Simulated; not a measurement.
# NaI: from ε₂ to the dielectric constant ε∞

NaI in the cubic space group Fm3̄m; a = 6.473 Å. The response was computed with PBE, for independent particles, on a mesh of 10 × 10 × 10 k-points, with Gaussian lines of 0.33 eV full width.

All transitions between bands add to the electrons' share of the dielectric constant, ε∞, each weighted by the inverse of its energy.

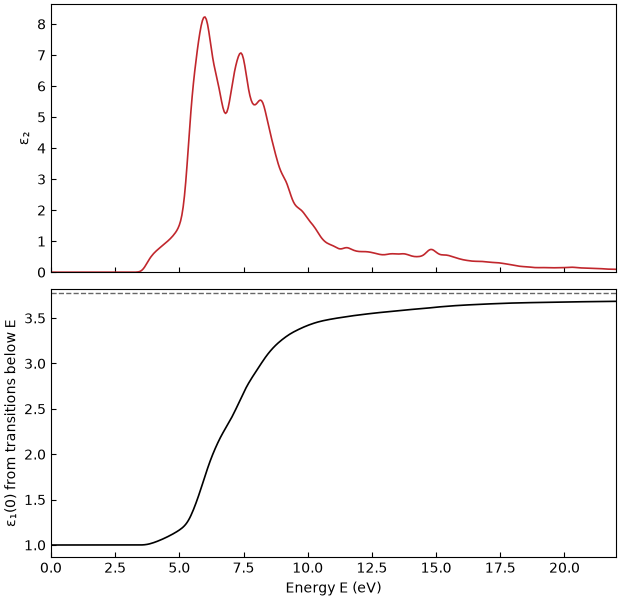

The lower curve adds up the transitions by ε₁(0) = 1 + (2/π) ∫ ε₂(E)/E dE, from zero to the energy on the axis. The dashed line marks where the run's own curve of ε₁ starts, 3.78. Half of what exceeds 1 is reached at 7.0 eV; transitions above 10 eV add 0.36. The integral ends at 3.68, so a small part comes from transitions beyond the plot. Weighted with E instead of 1/E, the same integral counts electrons: up to 22 eV it comes to 8.1 electrons for each NaI.

Without local fields ε∞ as a rule comes out larger than with them. Excitons are missing, so measured absorption is stronger near its onset. PBE as a rule gives too small a gap, and with it too large a dielectric constant. Spin–orbit coupling, sizeable for I, isn't included.

Measured cost: 8.2 s on 4 threads of Arm Neoverse V1, shared host (SCF and optical response, PBE, NaI, 2 atoms, k-mesh 6×6×6, cutoff 420 eV, dense mesh 10×10×10).
